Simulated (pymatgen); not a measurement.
# Replacing Nb by V in Nb₄C₃: what the powder lines tell

Nb₄C₃, cubic, space group Pm3̄m (No. 221), with a = 4.471 Å (computed by DFT). Kinematic patterns for neutrons of 1 Å, with 50 % of the Nb atoms replaced at random by V. Each pattern is scaled to its strongest line.

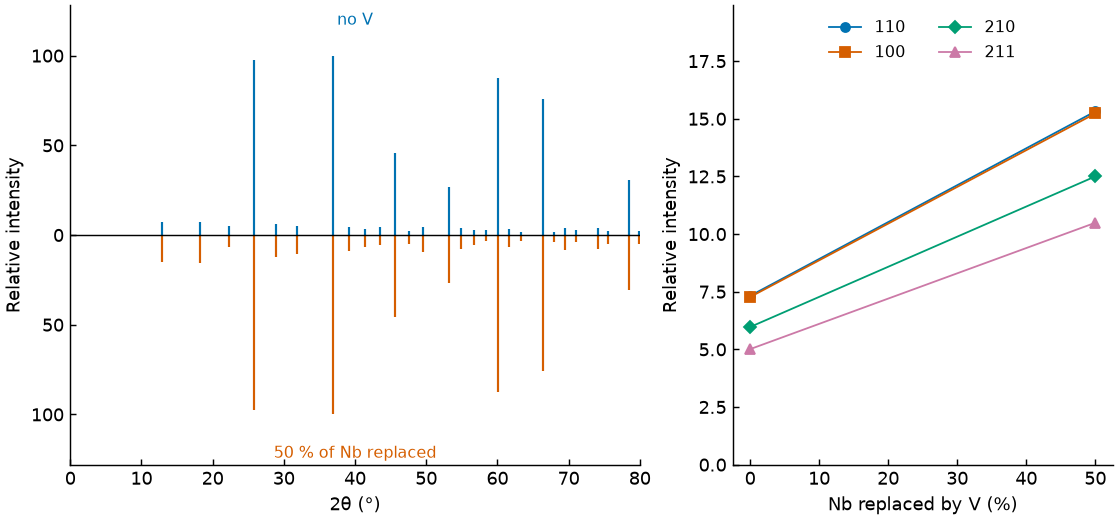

(110) at 18.20° changes most, from 7 % of the strongest line to 15 %. The cell was kept fixed, so the lines stay where they are; in a real solid solution the lattice constants would change too and shift them. Whether Nb₄C₃ takes this structure at room conditions isn't tested here.

Run times and hardware (pymatgen, neutron powder pattern, Nb4C3): 2 runs, 2 to 2.4 s each, on 1 thread of Intel Xeon Platinum 8488C (Sapphire Rapids), shared host.
